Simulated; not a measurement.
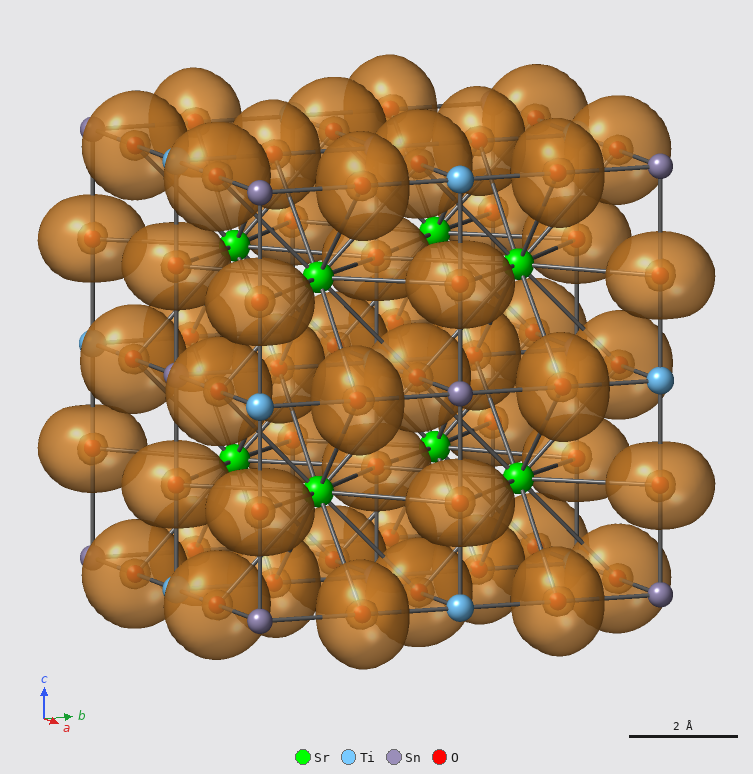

The picture shows: Sr2TiSnO6. Isosurface of the electron localisation function at 0.6 (orange), seen slightly off an axis. Only the valence region is drawn (cores and ρ < 0.01 e/Å³ removed). Sticks mark near contacts.

Space group Fm-3m; a structure from a database of computed crystals, not necessarily the ambient phase; computed pressure about −11 GPa in this cell; computed without spin polarisation.

The calculation used DFT LDA, plane waves, PAW.

In a PAW calculation such maps are meaningful between the atoms, not at the nuclei.

**Describe the localisation domains.**

The ELF exceeds this value in 24 regions wrapped around O (the valence shell of each), counted in one cell of 40 atoms. Regions shared between cells count once.

Values along the shortest contacts:
Ti–O (1.97 Å): the ELF peaks at about 0.80 in the valence shell of O, 0.6 Å from its nucleus, and is about 0.20 at the midpoint: no shared electron pair shows on this line. Sn–O (2.06 Å): the ELF peaks at about 0.80 in the valence shell of O, 0.6 Å from its nucleus, and is about 0.25 at the midpoint (no localised pair shows between them).

**Does the calculation give a band gap?**

It is gapped, with a Kohn–Sham gap of 3.0 eV on the k-point mesh (the band edges may lie off the mesh, which would make the gap smaller).

Time and hardware: the run behind this (10 atoms in its input) needed 4.5 s of wall time on one thread (processor not recorded). The program was a development build.
